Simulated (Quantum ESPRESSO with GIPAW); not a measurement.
# Chemical-shift anisotropy of ¹³C in K₂C₂O₄·H₂O

K₂C₂O₄·H₂O in the monoclinic space group C2/c. GIPAW with PBEsol, as programmed for Quantum ESPRESSO, gave the shielding tensors, after the atoms had been relaxed with PBEsol-D3(BJ) in the given cell. The plot shows what the C site would give in a powder that doesn't spin, from the shielding tensor alone; couplings to other nuclei are left out, and 2.5 ppm of broadening is added. No reference line is used, so all values count from the isotropic shift.

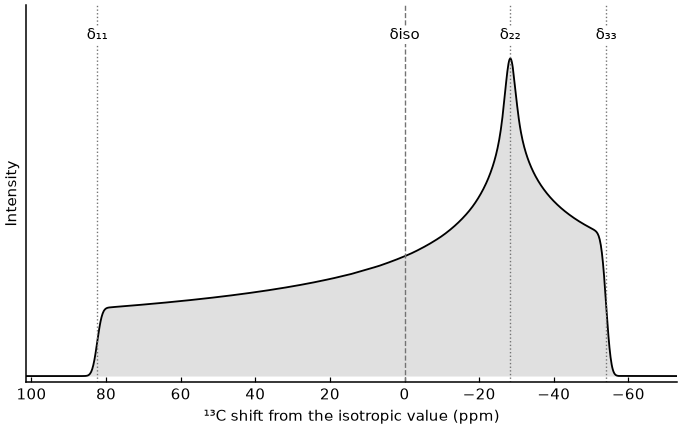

Each C atom has two O and one C at 1.26 to 1.58 Å. The pattern's two ends give δ₁₁ = 82.4 ppm and δ₃₃ = −54.0 ppm, its peak δ₂₂ = −28.3 ppm. The span is 136.4 ppm and the skew −0.62. Fast spinning at the magic angle would gather all this into one line at zero, the mean of the three. The most shielded direction (δ₃₃) stands at right angles to the plane of the three O and C neighbours.

Unless a measurement is named, the values are calculated.

Measured cost of this study's runs, whether or not they are used above (PBEsol, K2H2C2O5, 22 atoms, k-mesh 5×5×3, cutoff 40 Ry), all on 4 MPI ranks of Arm Neoverse V1, shared host:

| program | run | wall time |
| --- | --- | --- |
| Quantum ESPRESSO's pw.x | SCF | 6.6 min |
| Quantum ESPRESSO's gipaw.x | NMR shieldings | 72 min |

Each time is that of one step. Some steps read the files of earlier runs, which need not all be listed here.

[This study's Quantum ESPRESSO runs used a patched development version (8.0dev).]
